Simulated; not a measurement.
# Geometry relaxation, with input and output: NbWSe (part 1 of 2)

The run: geometry relaxation of NbWSe (P-6m2, 3 atoms in the cell). Method and program: DFT PBE, scalar-relativistic, plane waves, PAW, no spin polarisation.

The structure was made by a generator, so it may or may not be a known phase.

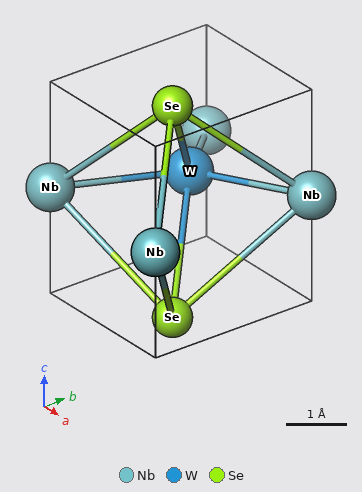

The input geometry (ball-and-stick view of the cell of the calculation, seen slightly off an axis). Near neighbours in the crystal (not all of them lie inside the picture): Nb has 6 Se at 3.17 Å and 3 W at 2.57 Å; W has 3 Nb at 2.57 Å and 6 Se at 3.17 Å; Se has 6 Nb at 3.17 Å and 6 W at 3.17 Å.

Input
```yaml
crystal:
  lattice:
    - [4.45165328, 0.0, 0.0]
    - [-2.22582664, 3.85524483, 0.0]
    - [0.0, 0.0, 3.71592581]
  atoms:
    - { symbol: Nb, position: [0.0, 0.0, 0.5] }
    - { symbol: W, position: [0.33333333, 0.66666667, 0.5] }
    - { symbol: Se, position: [0.66666667, 0.33333333, 0.0] }
basis:
  ecutwfc: 420
kpoints:
  mp_grid: { grid: [6, 6, 6] }
hamiltonian:
  xc: pbe
scf:
  occupations: { method: gaussian, width: 0.1 }
  lower_state_search: "off"
output:
  forces: true
  stress: true
  eigenvalues: true
relax:
  adjacent_minimum: "off"
  f_tol: 0.04
  max_steps: 70
  cell: { stress_tol: 0.4 }
```

Run as:
```bash
dft run input.yaml --threads 1 --pin off --max-ram 2560MiB --backend cpu --events-out ev --progress --plain --runs-dir out
```

The program's output
```
Engine: dft, x86_64-unknown-linux-gnu
Pseudopotentials: kind: paw
Pseudopotential: Nb, paw, valence charge 13, recommended cutoff 420 eV (normal), Nb.paw
Pseudopotential: W, paw, valence charge 14, recommended cutoff 420 eV (normal), W.paw
Pseudopotential: Se, paw, valence charge 16, recommended cutoff 420 eV (normal), Se.paw
Functional definition: PBE
  parameter kappa = 0.804
  parameter beta = 0.06672455060314922
  exchange = pbe_x(kappa = kappa, mu = beta*pi^2/3)
  correlation = pbe_c(beta = beta)
Crystal: 3 atoms, lattice volume = 63.774 Å³
Basis set: ecut = 420 eV, 1267 PW (Γ), exchange–correlation on 60×60×50 points (8 copies of the dense FFT grid, shifted against one another)
Bands: 26, of which v1, the nominal top of the filled ones, is band 22 counted from 1 (21 counted from 0)
Symmetry: 12 space group operations
Space group: P-6m2 (ITA 187), of the structure as read, at distance tolerance 4.0e-5 Å
k-points: 28 of 216 (time reversal used)
Non-local potential: Nb, projectors of the file, l = 0: 3, l = 1: 2, l = 2: 2, l = 3: 1
Non-local potential: W, projectors of the file, l = 0: 3, l = 1: 2, l = 2: 2, l = 3: 1
Non-local potential: Se, projectors of the file, l = 0: 2, l = 1: 2, l = 2: 3, l = 3: 1
PAW form: soft (Blöchl's): semilocal exchange-correlation on the pseudo side does not see the compensation charge
PAW one-centre angular grid: Nb, 590 points (default); XC on 64 Gauss nodes
PAW one-centre angular grid: W, 590 points (default); XC on 64 Gauss nodes
PAW one-centre angular grid: Se, 590 points (default); XC on 64 Gauss nodes
Initial density: superposition of atomic densities (neutral atoms: chi_scale 0, normalization atom), corrected by the library's trained network
Initial wavefunctions: pseudopotential atomic-orbital guess
Functional: x = pbe(κ = 0.804, μ = 0.2195149727645171), c = pbe(β = 0.06672455060314922)
SCF iter   1: F=—  HF=-20402.899164 eV  |F-HF|=—  |Δ(HF+E_count)|=         —  Δρ=4.97e-3  dr2=1.72e-2  ethr=1.77e-3  ⟨swp⟩=5.3  Hψ=2973  notcnv=0
preconditioner: auto → Kerker (q_TF=auto, 2.555 Å⁻¹)  [metal: Δε(μ)=0.029 eV  Ē_g=5.450 eV  σ=0.100 eV  W_gap=0.16  n_scr=20 (ndim 8)  ℏωp=19.2 eV  f_vac=0.000  D(μ)=3.14/eV (n_scr^D=26)]
SCF iter   2: F=—  HF=-20402.897366 eV  |F-HF|=—  |Δ(HF+E_count)|=   1.80e-3  Δρ=3.04e-3  dr2=7.51e-3  ethr=4.01e-5  ⟨swp⟩=1.1  Hψ=959  notcnv=0
SCF iter   3: F=—  HF=-20402.895945 eV  |F-HF|=—  |Δ(HF+E_count)|=   1.42e-3  Δρ=5.46e-4  dr2=3.23e-4  ethr=1.75e-5  ⟨swp⟩=2.0  Hψ=945  notcnv=0
SCF iter   4: F=—  HF=-20402.895892 eV  |F-HF|=—  |Δ(HF+E_count)|=   5.30e-5  Δρ=1.98e-4  dr2=3.51e-5  ethr=7.52e-7  ⟨swp⟩=2.1  Hψ=1238  notcnv=0
SCF iter   5: F=—  HF=-20402.895879 eV  |F-HF|=—  |Δ(HF+E_count)|=   1.28e-5  Δρ=7.39e-5  dr2=4.70e-6  ethr=8.17e-8  ⟨swp⟩=2.0  Hψ=1251  notcnv=0
SCF iter   6: F=—  HF=-20402.895878 eV  |F-HF|=—  |Δ(HF+E_count)|=   1.51e-6  Δρ=2.98e-5  dr2=5.33e-7  ethr=1.09e-8  ⟨swp⟩=2.0  Hψ=1257  notcnv=0
SCF iter   7: F=-20402.895878 eV  HF=-20402.895878 eV  |F-HF|=4.16e-9  |Δ(HF+E_count)|=   2.65e-7  Δρ=6.54e-6  dr2=3.25e-8  ethr=2.33e-10  ⟨swp⟩=5.3  Hψ=2725  notcnv=0
SCF 1 converged in 7 iterations: F = -20402.895878 eV  dr2 = 3.25e-8
  greatest PAW one-centre occupation: 1.000 electrons in one spin orbital (limit 2), on the Se atom at site 2 (counted from 0), in its partial waves of l = 2
relax step   1: F+E_penalty+E_count = -20402.89587821 eV  Δ(F+E_penalty+E_count) = +0.000e0 eV  max|allowed force component| = 2.159e-16 eV/Å  Δτ_max = 0.0000 Å  P = -8.756 GPa  Ω = 63.774 Å³  (7 SCF iters, dr2 threshold 1.00e-7 eV, accepted)
Crystal: 3 atoms, lattice volume = 59.108 Å³
Basis set: ecut = 420 eV, 1157 PW (Γ), exchange–correlation on 60×60×50 points (8 copies of the dense FFT grid, shifted against one another)
Initial density: handed on by an earlier stage of this run
Initial wavefunctions: those handed on with the density
iter 1 solved again at ethr=2.02e-4 eV; its pass at ethr=3.10e-3 eV (dr2=8.71e-2 eV) is discarded
SCF iter   1: F=—  HF=-20403.195117 eV  |F-HF|=—  |Δ(HF+E_count)|=         —  Δρ=8.18e-3  dr2=8.76e-2  ethr=2.02e-4  ⟨swp⟩=1.0  Hψ=4072  notcnv=0
preconditioner: auto → Kerker (q_TF=auto, 2.587 Å⁻¹)  [metal: Δε(μ)=0.064 eV  Ē_g=5.681 eV  σ=0.100 eV  W_gap=0.34  n_scr=20 (ndim 8)  ℏωp=19.9 eV  f_vac=0.000  D(μ)=2.34/eV (n_scr^D=20)]
SCF iter   2: F=—  HF=-20403.181994 eV  |F-HF|=—  |Δ(HF+E_count)|=   1.31e-2  Δρ=4.36e-3  dr2=2.73e-2  ethr=2.02e-4  ⟨swp⟩=1.3  Hψ=743  notcnv=0
SCF iter   3: F=—  HF=-20403.175842 eV  |F-HF|=—  |Δ(HF+E_count)|=   6.15e-3  Δρ=9.11e-4  dr2=1.03e-3  ethr=6.35e-5  ⟨swp⟩=2.0  Hψ=1263  notcnv=0
SCF iter   4: F=—  HF=-20403.175379 eV  |F-HF|=—  |Δ(HF+E_count)|=   4.63e-4  Δρ=5.13e-4  dr2=1.42e-4  ethr=2.40e-6  ⟨swp⟩=2.0  Hψ=1259  notcnv=0
SCF iter   5: F=—  HF=-20403.175361 eV  |F-HF|=—  |Δ(HF+E_count)|=   1.77e-5  Δρ=1.05e-4  dr2=1.10e-5  ethr=3.31e-7  ⟨swp⟩=2.2  Hψ=956  notcnv=0
SCF iter   6: F=—  HF=-20403.175360 eV  |F-HF|=—  |Δ(HF+E_count)|=   1.48e-6  Δρ=2.95e-5  dr2=9.39e-7  ethr=2.57e-8  ⟨swp⟩=2.0  Hψ=963  notcnv=0
SCF iter   7: F=-20403.175360 eV  HF=-20403.175360 eV  |F-HF|=8.79e-9  |Δ(HF+E_count)|=   2.04e-7  Δρ=7.18e-6  dr2=3.60e-8  ethr=6.98e-10  ⟨swp⟩=5.5  Hψ=3127  notcnv=0
SCF 2 converged in 7 iterations: F = -20403.175360 eV  dr2 = 3.60e-8
relax step   2: F+E_penalty+E_count = -20403.17535960 eV  Δ(F+E_penalty+E_count) = -2.795e-1 eV  max|allowed force component| = 1.357e-16 eV/Å  Δτ_max = 0.0000 Å  P = -3.264 GPa  Ω = 59.108 Å³  energy of the carried Pulay correction = +7.299e-4 eV  (7 SCF iters, dr2 threshold 3.00e-7 eV, accepted)
Crystal: 3 atoms, lattice volume = 56.456 Å³
Basis set: ecut = 420 eV, 1121 PW (Γ), exchange–correlation on 60×60×50 points (8 copies of the dense FFT grid, shifted against one another)
iter 1 solved again at ethr=2.10e-4 eV; its pass at ethr=3.10e-3 eV (dr2=9.03e-2 eV) is discarded
SCF iter   1: F=—  HF=-20403.388239 eV  |F-HF|=—  |Δ(HF+E_count)|=         —  Δρ=1.02e-2  dr2=9.14e-2  ethr=2.10e-4  ⟨swp⟩=1.1  Hψ=4409  notcnv=0
preconditioner: auto → Kerker (q_TF=auto, 2.607 Å⁻¹)  [metal: Δε(μ)=0.029 eV  Ē_g=5.867 eV  σ=0.100 eV  W_gap=0.16  n_scr=20 (ndim 8)  ℏωp=20.4 eV  f_vac=0.000  D(μ)=4.25/eV (n_scr^D=44)]
SCF iter   2: F=—  HF=-20403.375028 eV  |F-HF|=—  |Δ(HF+E_count)|=   1.32e-2  Δρ=5.19e-3  dr2=2.61e-2  ethr=2.10e-4  ⟨swp⟩=1.1  Hψ=730  notcnv=0
SCF iter   3: F=—  HF=-20403.369824 eV  |F-HF|=—  |Δ(HF+E_count)|=   5.20e-3  Δρ=1.12e-3  dr2=1.46e-3  ethr=6.06e-5  ⟨swp⟩=2.2  Hψ=1230  notcnv=0
SCF iter   4: F=—  HF=-20403.368775 eV  |F-HF|=—  |Δ(HF+E_count)|=   1.05e-3  Δρ=7.49e-4  dr2=4.48e-4  ethr=3.40e-6  ⟨swp⟩=2.0  Hψ=1239  notcnv=0
SCF iter   5: F=—  HF=-20403.368684 eV  |F-HF|=—  |Δ(HF+E_count)|=   9.16e-5  Δρ=1.63e-4  dr2=2.13e-5  ethr=1.04e-6  ⟨swp⟩=2.0  Hψ=1283  notcnv=0
SCF iter   6: F=—  HF=-20403.368666 eV  |F-HF|=—  |Δ(HF+E_count)|=   1.76e-5  Δρ=5.10e-5  dr2=1.81e-6  ethr=4.95e-8  ⟨swp⟩=2.0  Hψ=1294  notcnv=0
SCF iter   7: F=-20403.368666 eV  HF=-20403.368666 eV  |F-HF|=4.07e-8  |Δ(HF+E_count)|=   4.16e-7  Δρ=1.00e-5  dr2=6.45e-8  ethr=6.98e-10  ⟨swp⟩=6.9  Hψ=3813  notcnv=0
SCF 3 converged in 7 iterations: F = -20403.368666 eV  dr2 = 6.45e-8
relax step   3: F+E_penalty+E_count = -20403.36866572 eV  Δ(F+E_penalty+E_count) = -1.933e-1 eV  max|allowed force component| = 6.785e-17 eV/Å  Δτ_max = 0.0000 Å  P = -0.611 GPa  Ω = 56.456 Å³  energy of the carried Pulay correction = +1.175e-3 eV  (7 SCF iters, dr2 threshold 3.00e-7 eV, accepted)
Crystal: 3 atoms, lattice volume = 54.760 Å³
Basis set: ecut = 420 eV, 1073 PW (Γ), exchange–correlation on 60×60×50 points (8 copies of the dense FFT grid, shifted against one another)
iter 1 solved again at ethr=2.85e-4 eV; its pass at ethr=3.10e-3 eV (dr2=1.23e-1 eV) is discarded
SCF iter   1: F=—  HF=-20403.601832 eV  |F-HF|=—  |Δ(HF+E_count)|=         —  Δρ=1.22e-2  dr2=1.24e-1  ethr=2.85e-4  ⟨swp⟩=1.0  Hψ=4614  notcnv=0
preconditioner: auto → Kerker (q_TF=auto, 2.621 Å⁻¹)  [metal: Δε(μ)=0.042 eV  Ē_g=5.961 eV  σ=0.100 eV  W_gap=0.23  n_scr=20 (ndim 8)  ℏωp=20.7 eV  f_vac=0.000  D(μ)=2.36/eV (n_scr^D=20)]
SCF iter   2: F=—  HF=-20403.584100 eV  |F-HF|=—  |Δ(HF+E_count)|=   1.77e-2  Δρ=6.96e-3  dr2=4.12e-2  ethr=2.85e-4  ⟨swp⟩=1.0  Hψ=728  notcnv=0
SCF iter   3: F=—  HF=-20403.574633 eV  |F-HF|=—  |Δ(HF+E_count)|=   9.47e-3  Δρ=1.21e-3  dr2=9.14e-4  ethr=9.58e-5  ⟨swp⟩=2.0  Hψ=1256  notcnv=0
SCF iter   4: F=—  HF=-20403.573795 eV  |F-HF|=—  |Δ(HF+E_count)|=   8.38e-4  Δρ=7.89e-4  dr2=4.61e-4  ethr=2.13e-6  ⟨swp⟩=2.0  Hψ=1275  notcnv=0
SCF iter   5: F=—  HF=-20403.573716 eV  |F-HF|=—  |Δ(HF+E_count)|=   7.93e-5  Δρ=1.92e-4  dr2=3.36e-5  ethr=1.07e-6  ⟨swp⟩=2.5  Hψ=1209  notcnv=0
SCF iter   6: F=—  HF=-20403.573709 eV  |F-HF|=—  |Δ(HF+E_count)|=   6.99e-6  Δρ=5.29e-5  dr2=1.82e-6  ethr=7.81e-8  ⟨swp⟩=2.0  Hψ=1260  notcnv=0
SCF iter   7: F=-20403.573708 eV  HF=-20403.573708 eV  |F-HF|=2.85e-8  |Δ(HF+E_count)|=   9.18e-7  Δρ=1.08e-5  dr2=7.09e-8  ethr=6.98e-10  ⟨swp⟩=7.0  Hψ=3848  notcnv=0
SCF 4 converged in 7 iterations: F = -20403.573708 eV  dr2 = 7.09e-8
relax step   4: F+E_penalty+E_count = -20403.57370771 eV  Δ(F+E_penalty+E_count) = -2.050e-1 eV  max|allowed force component| = 5.089e-17 eV/Å  Δτ_max = 0.0000 Å  P = +1.114 GPa  Ω = 54.760 Å³  energy of the carried Pulay correction = +1.473e-3 eV  (7 SCF iters, dr2 threshold 3.00e-7 eV, accepted)
Crystal: 3 atoms, lattice volume = 53.799 Å³
Basis set: ecut = 420 eV, 1023 PW (Γ), exchange–correlation on 60×60×50 points (8 copies of the dense FFT grid, shifted against one another)
iter 1 solved again at ethr=2.21e-4 eV; its pass at ethr=3.10e-3 eV (dr2=9.52e-2 eV) is discarded
SCF iter   1: F=—  HF=-20403.749775 eV  |F-HF|=—  |Δ(HF+E_count)|=         —  Δρ=1.07e-2  dr2=9.54e-2  ethr=2.21e-4  ⟨swp⟩=1.3  Hψ=4915  notcnv=0
preconditioner: auto → none  [metal: Δε(μ)=0.053 eV  Ē_g=5.966 eV  σ=0.100 eV  W_gap=0.28  n_scr=8 (ndim 8)  ℏωp=20.9 eV  f_vac=0.000  D(μ)=2.04/eV (n_scr^D=8)]
SCF iter   2: F=—  HF=-20403.730478 eV  |F-HF|=—  |Δ(HF+E_count)|=   1.93e-2  Δρ=4.00e-3  dr2=6.25e-3  ethr=2.21e-4  ⟨swp⟩=2.2  Hψ=972  notcnv=0
SCF iter   3: F=—  HF=-20403.729896 eV  |F-HF|=—  |Δ(HF+E_count)|=   5.82e-4  Δρ=1.11e-3  dr2=2.43e-4  ethr=1.45e-5  ⟨swp⟩=2.0  Hψ=996  notcnv=0
SCF iter   4: F=—  HF=-20403.729944 eV  |F-HF|=—  |Δ(HF+E_count)|=   4.79e-5  Δρ=1.48e-4  dr2=5.20e-6  ethr=5.64e-7  ⟨swp⟩=2.2  Hψ=1227  notcnv=0
iter 5 did not close the SCF: its close was put off for the readings that it lacked (scf_convergence_deferred on its scf_iter line)
SCF iter   5: F=-20403.729945 eV  HF=-20403.729945 eV  |F-HF|=1.43e-7  |Δ(HF+E_count)|=   1.52e-6  Δρ=3.01e-5  dr2=1.85e-7  ethr=1.21e-8  ⟨swp⟩=2.0  Hψ=1288  notcnv=0
SCF iter   6: F=-20403.729945 eV  HF=-20403.729945 eV  |F-HF|=2.58e-9  |Δ(HF+E_count)|=   2.05e-9  Δρ=9.81e-6  dr2=1.76e-8  ethr=4.30e-10  ⟨swp⟩=4.7  Hψ=3811  notcnv=0
SCF 5 converged in 6 iterations: F = -20403.729945 eV  dr2 = 1.76e-8
relax step   5: F+E_penalty+E_count = -20403.72994513 eV  Δ(F+E_penalty+E_count) = -1.562e-1 eV  max|allowed force component| = 7.710e-17 eV/Å  Δτ_max = 0.0000 Å  P = +1.620 GPa  Ω = 53.799 Å³  energy of the carried Pulay correction = +1.651e-3 eV  (6 SCF iters, dr2 threshold 3.00e-7 eV, accepted)
Crystal: 3 atoms, lattice volume = 54.781 Å³
Basis set: ecut = 420 eV, 1095 PW (Γ), exchange–correlation on 60×60×50 points (8 copies of the dense FFT grid, shifted against one another)
iter 1 solved again at ethr=2.83e-5 eV; its pass at ethr=3.10e-3 eV (dr2=1.22e-2 eV) is discarded
SCF iter   1: F=—  HF=-20403.743200 eV  |F-HF|=—  |Δ(HF+E_count)|=         —  Δρ=3.82e-3  dr2=1.25e-2  ethr=2.83e-5  ⟨swp⟩=1.9  Hψ=4742  notcnv=0
preconditioner: auto → none  [metal: Δε(μ)=0.034 eV  Ē_g=5.865 eV  σ=0.100 eV  W_gap=0.18  n_scr=8 (ndim 8)  ℏωp=20.7 eV  f_vac=0.000  D(μ)=2.29/eV (n_scr^D=26)]
SCF iter   2: F=—  HF=-20403.740051 eV  |F-HF|=—  |Δ(HF+E_count)|=   3.15e-3  Δρ=1.20e-3  dr2=6.71e-4  ethr=2.83e-5  ⟨swp⟩=2.2  Hψ=962  notcnv=0
SCF iter   3: F=—  HF=-20403.740072 eV  |F-HF|=—  |Δ(HF+E_count)|=   2.09e-5  Δρ=3.93e-4  dr2=2.84e-5  ethr=1.56e-6  ⟨swp⟩=2.0  Hψ=1069  notcnv=0
SCF iter   4: F=—  HF=-20403.740096 eV  |F-HF|=—  |Δ(HF+E_count)|=   2.46e-5  Δρ=6.43e-5  dr2=1.73e-6  ethr=6.61e-8  ⟨swp⟩=2.0  Hψ=1297  notcnv=0
iter 5 did not close the SCF: its close was put off for the readings that it lacked (scf_convergence_deferred on its scf_iter line)
SCF iter   5: F=-20403.740096 eV  HF=-20403.740096 eV  |F-HF|=1.91e-8  |Δ(HF+E_count)|=   1.94e-8  Δρ=1.31e-5  dr2=5.66e-8  ethr=4.02e-9  ⟨swp⟩=2.1  Hψ=1290  notcnv=0
SCF iter   6: F=-20403.740096 eV  HF=-20403.740096 eV  |F-HF|=9.97e-10  |Δ(HF+E_count)|=   1.05e-8  Δρ=2.84e-6  dr2=2.30e-9  ethr=1.32e-10  ⟨swp⟩=3.8  Hψ=3484  notcnv=0
SCF 6 converged in 6 iterations: F = -20403.740096 eV  dr2 = 2.30e-9
relax step   6: F+E_penalty+E_count = -20403.74009636 eV  Δ(F+E_penalty+E_count) = -1.015e-2 eV  max|allowed force component| = 1.596e-16 eV/Å  Δτ_max = 0.0000 Å  P = -1.538 GPa  Ω = 54.781 Å³  energy of the carried Pulay correction = +1.484e-3 eV  (6 SCF iters, dr2 threshold 3.00e-7 eV, accepted)
Crystal: 3 atoms, lattice volume = 54.097 Å³
Basis set: ecut = 420 eV, 1047 PW (Γ), exchange–correlation on 60×60×50 points (8 copies of the dense FFT grid, shifted against one another)
iter 1 solved again at ethr=8.74e-6 eV; its pass at ethr=3.10e-3 eV (dr2=3.76e-3 eV) is discarded
SCF iter   1: F=—  HF=-20403.744982 eV  |F-HF|=—  |Δ(HF+E_count)|=         —  Δρ=1.75e-3  dr2=3.86e-3  ethr=8.74e-6  ⟨swp⟩=2.0  Hψ=4134  notcnv=0
preconditioner: auto → none  [metal: Δε(μ)=0.051 eV  Ē_g=5.918 eV  σ=0.100 eV  W_gap=0.28  n_scr=8 (ndim 8)  ℏωp=20.8 eV  f_vac=0.000  D(μ)=2.24/eV (n_scr^D=26)]
SCF iter   2: F=—  HF=-20403.744119 eV  |F-HF|=—  |Δ(HF+E_count)|=   8.62e-4  Δρ=4.00e-4  dr2=1.20e-4  ethr=8.74e-6  ⟨swp⟩=2.0  Hψ=914  notcnv=0
SCF iter   3: F=—  HF=-20403.744105 eV  |F-HF|=—  |Δ(HF+E_count)|=   1.43e-5  Δρ=1.23e-4  dr2=4.98e-6  ethr=2.80e-7  ⟨swp⟩=2.0  Hψ=1294  notcnv=0
SCF iter   4: F=—  HF=-20403.744106 eV  |F-HF|=—  |Δ(HF+E_count)|=   6.43e-7  Δρ=4.24e-5  dr2=3.54e-7  ethr=1.16e-8  ⟨swp⟩=2.0  Hψ=1280  notcnv=0
iter 5 did not close the SCF: its close was put off for the readings that it lacked (scf_convergence_deferred on its scf_iter line)
SCF iter   5: F=-20403.744106 eV  HF=-20403.744106 eV  |F-HF|=4.75e-9  |Δ(HF+E_count)|=   2.55e-7  Δρ=5.97e-6  dr2=8.63e-9  ethr=8.23e-10  ⟨swp⟩=2.0  Hψ=1271  notcnv=0
SCF iter   6: F=-20403.744106 eV  HF=-20403.744106 eV  |F-HF|=1.60e-10  |Δ(HF+E_count)|=   6.88e-9  Δρ=1.45e-6  dr2=4.74e-10  ethr=2.01e-11  ⟨swp⟩=3.1  Hψ=2947  notcnv=0
SCF 7 converged in 6 iterations: F = -20403.744106 eV  dr2 = 4.74e-10
relax step   7: F+E_penalty+E_count = -20403.74410595 eV  Δ(F+E_penalty+E_count) = -4.010e-3 eV  max|allowed force component| = 9.175e-17 eV/Å  Δτ_max = 0.0000 Å  P = +0.341 GPa  Ω = 54.097 Å³  energy of the carried Pulay correction = +1.602e-3 eV  (6 SCF iters, dr2 threshold 3.00e-7 eV, accepted)
Crystal: 3 atoms, lattice volume = 54.223 Å³
iter 1 solved again at ethr=2.73e-7 eV; its pass at ethr=3.10e-3 eV (dr2=1.17e-4 eV) is discarded
```

Run time: the PBE cell relaxation behind this (3 atoms in its input) took 31 s of wall time on one thread of Intel Xeon 6975P-C (Granite Rapids), with a peak memory of 0.42 GiB. The host was shared, so the time is rough. The program was a development build.
